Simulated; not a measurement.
# Ba: single-point calculation

Ba (R-3m, 1 atom in the cell), computed with DFT PBEsol, scalar-relativistic, plane waves, PAW, no spin polarisation.

The structure derives from a Materials Project entry.

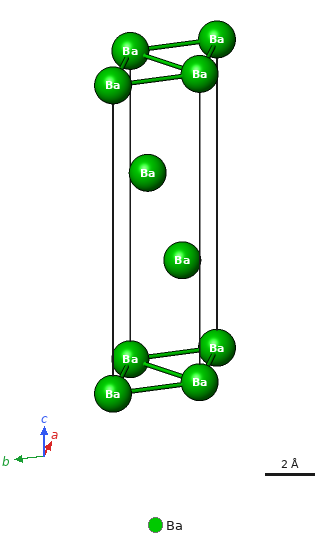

Fig. 1: The structure (ball-and-stick view of the cell 3 times as large as that of the calculation, set on its symmetry axes, seen at an oblique angle). Near neighbours in the crystal (not all of them lie inside the picture): Ba has 6 Ba at 3.77 Å.

### The input
```yaml
crystal:
  lattice:
    - [0.8646615333, 3.5278900752, 3.5278900752]
    - [3.5278900752, 0.8646615333, 3.5278900752]
    - [3.5278900752, 3.5278900752, 0.8646615333]
  atoms:
    - { symbol: Ba, position: [0.0, 0.0, 0.0] }
basis:
  ecutwfc: 420
kpoints:
  mp_grid: { grid: [14, 14, 14] }
hamiltonian:
  xc: pbesol
  pseudopotentials: { kind: paw }
scf:
  occupations: { method: gaussian, width: 0.15 }
output:
  forces: true
  stress: true
  eigenvalues: true
  write_density: true
  write_potential: true
  elf: true
  volumetric_format: npy
```

Command:
```bash
dft run input.yaml --threads 1 --pin off --max-ram 2048MiB --backend cpu --events-out ev --progress --plain --runs-dir out
```

### What the program printed
```
Engine: dft, aarch64-unknown-linux-gnu
Pseudopotentials: kind: paw
Pseudopotential: Ba, paw, valence charge 10, recommended cutoff 420 eV (normal), Ba.paw
Functional definition: PBEsol
  exchange = pbesol_x
  correlation = pbesol_c
Crystal: 1 atoms, lattice volume = 56.178 Å³
Basis set: ecut = 420 eV, 1125 PW (Γ), exchange–correlation on 72×72×72 points (8 copies of the dense FFT grid, shifted against one another)
Bands: 9, of which v1, the nominal top of the filled ones, is band 5 counted from 1 (4 counted from 0)
Symmetry: 12 space group operations
Space group: R-3m (ITA 166), of the structure as read, at distance tolerance 3.8e-5 Å
k-points: 288 of 2744
Non-local potential: Ba, projectors of the file, l = 0: 3, l = 1: 2, l = 2: 2, l = 3: 2
PAW form: soft (Blöchl's): semilocal exchange-correlation on the pseudo side does not see the compensation charge
PAW frozen core: Ba, regenerated for the run's functional, and the local potential with it (the file was generated under x = pbe(κ = 0.804, μ = 0.2195149727645171), c = pbe(β = 0.06672455060314922))
PAW one-centre angular grid: Ba, 194 points (default); XC on 64 Gauss nodes
Initial density: superposition of atomic densities (neutral atoms: chi_scale 0, normalization atom), corrected by the library's trained network
Initial wavefunctions: pseudopotential atomic-orbital guess
Functional: x = pbesol(κ = 0.804, μ = 0.12345679012345678), c = pbesol(β = 0.046)
SCF iter   1: F=—  HF=-5862.185562 eV  |F-HF|=—  |Δ(HF+E_count)|=         —  Δρ=3.02e-3  dr2=1.57e-2  ethr=1.77e-3  ⟨swp⟩=7.1  Hψ=24081  notcnv=0
preconditioner: auto → none  [metal: Δε(μ)=0.007 eV  Ē_g=2.792 eV  σ=0.150 eV  W_gap=0.03  n_scr=8 (ndim 8)  ℏωp=7.0 eV  f_vac=0.000  D(μ)=2.05/eV (n_scr^D=14)  sad-step TF]
SCF iter   2: F=—  HF=-5862.183289 eV  |F-HF|=—  |Δ(HF+E_count)|=   2.27e-3  Δρ=1.75e-3  dr2=5.75e-3  ethr=1.57e-4  ⟨swp⟩=1.0  Hψ=4896  notcnv=0
SCF iter   3: F=—  HF=-5862.182241 eV  |F-HF|=—  |Δ(HF+E_count)|=   1.05e-3  Δρ=4.95e-4  dr2=2.38e-4  ethr=5.75e-5  ⟨swp⟩=1.6  Hψ=3210  notcnv=0
SCF iter   4: F=—  HF=-5862.182158 eV  |F-HF|=—  |Δ(HF+E_count)|=   8.27e-5  Δρ=1.31e-4  dr2=1.27e-5  ethr=2.38e-6  ⟨swp⟩=2.3  Hψ=4080  notcnv=0
SCF iter   5: F=—  HF=-5862.182157 eV  |F-HF|=—  |Δ(HF+E_count)|=   1.03e-6  Δρ=3.35e-5  dr2=1.18e-6  ethr=1.27e-7  ⟨swp⟩=2.1  Hψ=3912  notcnv=0
SCF iter   6: F=-5862.182156 eV  HF=-5862.182156 eV  |F-HF|=3.09e-8  |Δ(HF+E_count)|=   4.78e-7  Δρ=6.72e-6  dr2=5.55e-8  ethr=1.00e-9  ⟨swp⟩=7.7  Hψ=20984  notcnv=0
SCF 1 converged in 6 iterations: F = -5862.182156 eV  dr2 = 5.55e-8
  greatest PAW one-centre occupation: 0.959 electrons in one spin orbital (limit 2), on the Ba atom at site 0 (counted from 0), in its partial waves of l = 0
SCF converged after 6 iterations
Free energy (F): -5862.182156 eV
Harris-Foulkes:  -5862.182156 eV  (|F-HF|=3.09e-8)
Internal energy: -5862.159554 eV  (E = F + TS)
E sigma→0 (E₀):  -5862.170855 eV
Entropy (-TS):   -0.022603 eV (-22.603 meV/atom)
Fermi energy:    6.479441 eV
--- Per-component energies (eV) ---
  E_band       = -76.491052
  E_kinetic    = 168.422158
  E_local      = -383.997726  (includes V_loc(G=0)·N_el)
  E_nonlocal   = 58.906257
  E_hartree    = 125.833030
  E_xc         = -165.861171
  E_vxc        = -134.399113  (∫ρ·V_xc dr)
  E_paw        = -5140.649892  (= ΣΔE_a)
  E_vpaw       = -37.089878  (= ΣTr[D̂ρ^β])
  E_aug_tail   = -0.000002  (compensation charges beyond the density's cutoff)
  E_ewald      = -524.963640
  E_core_change = 0.151433  (= ΣΔE_core)
  E_smearing   = -0.022603  (= −TS)
  E_closure    = 0.000000  (closes the sum)
  Σ components = -5862.182156   (vs F -5862.182156, Δ=0.00e0)
--- Forces (eV/Å), atoms counted from 1 ---
  atom   1  Ba    -0.00000000     0.00000000    -0.00000000
  max |Σ_I F_I| component: 1.23e-32 eV/Å
--- Stress (GPa, compression-positive) ---
        1.300814      -2.780571      -2.780571
       -2.780571       1.300814      -2.780571
       -2.780571      -2.780571       1.300814
  P = ⅓ Tr σ = 1.3008 GPa (13.008 kbar)
--- Band table (eV; the first three rows and the last of 288) ---
  k-point 0: bands = ["-22.2559", "-7.3445", "-6.6731", "-6.6731", "3.9697", "6.6021", "8.8441", "8.8441", "10.9726"]
  k-point 1: bands = ["-22.2459", "-7.3346", "-6.7606", "-6.6911", "4.1079", "6.7059", "8.5905", "8.9687", "10.3394"]
  k-point 2: bands = ["-22.2178", "-7.3069", "-6.9967", "-6.7411", "4.4811", "6.9782", "8.1366", "9.3333", "9.5402"]
  k-point 287: bands = ["-22.2486", "-7.5208", "-6.6786", "-6.6786", "5.1360", "6.8027", "8.7761", "8.7761", "10.6770"]
```

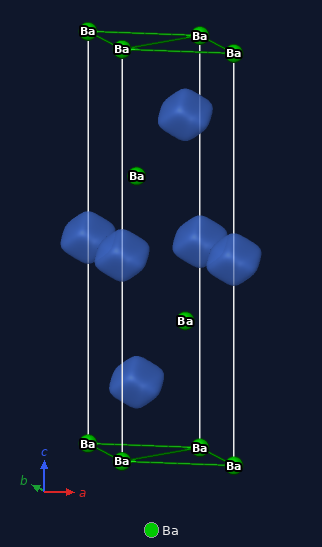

Fig. 2: Isosurface of the electron localisation function at 0.45 (blue), seen slightly off an axis. Core shells and regions of very low density are left out. Sticks mark near contacts. The outline is the cell set on symmetry axes. Along the contacts the grid gives the following. Ba–Ba (3.77 Å): the ELF is about 0.10 at the midpoint; no shared electron pair. Core electrons are frozen (PAW), so the fields are smoothed inside the atomic spheres.

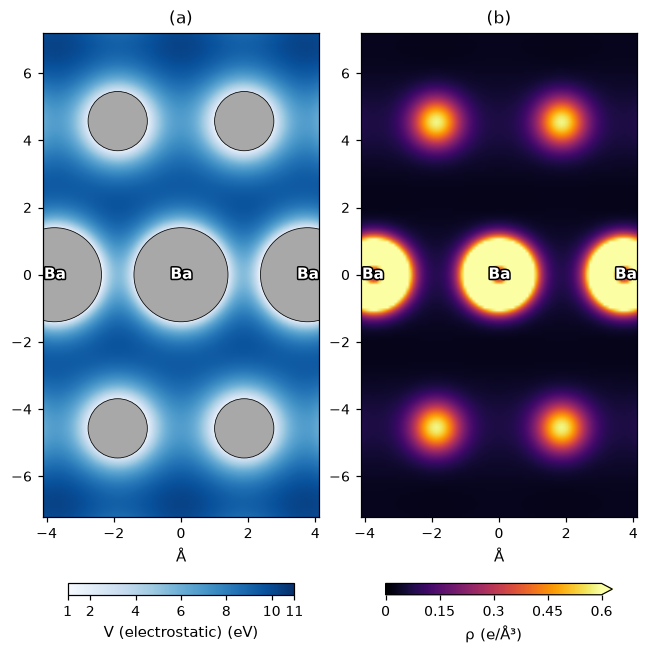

Fig. 3: (a) electrostatic potential energy of an electron; (b) valence electron density on the (100) plane of the conventional cell. Grey discs, where drawn, cover atomic cores. The section cuts through Ba sites. Ba–Ba (3.77 Å): the density is about 0.08 e/Å³ at the midpoint. Away from the nuclei the density in this plane falls to 0.03 e/Å³ at its lowest. Outside the cores the potential energy rises away from the atoms and is highest about 3.1 Å from the nearest atoms; outside the discs it spans about 8 eV, and its zero is arbitrary.

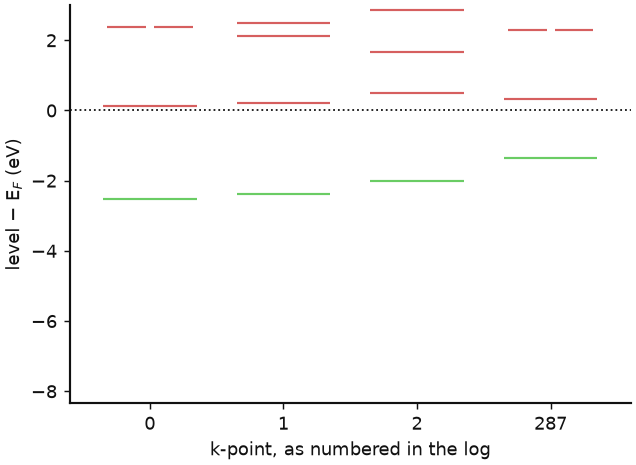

Fig. 4: Kohn–Sham levels near the Fermi level (dotted) at the few k-points that the log prints; levels within 0.02 eV of each other stand side by side. The system is metallic on the full mesh.

### Key numbers

```json
{"quantity": "outcome", "value": "converged"}
{"quantity": "space group (tolerance 0.01 Å)", "value": "R-3m (166)"}
{"quantity": "electrons treated", "value": "10"}
{"quantity": "free energy", "value": "−5862.1822 eV"}
{"quantity": "Fermi energy", "value": "6.479 eV"}
{"quantity": "gap on the k-point mesh", "value": "none (metallic)"}
{"quantity": "pressure", "value": "1.30 GPa"}
{"quantity": "largest force (length of the vector)", "value": "under 0.001 eV/Å"}
{"quantity": "hardware", "value": "1 thread of Arm Neoverse N1, 98 GiB of memory available, shared host"}
{"quantity": "wall time", "value": "22 s"}
{"quantity": "peak memory", "value": "0.43 GiB"}
```
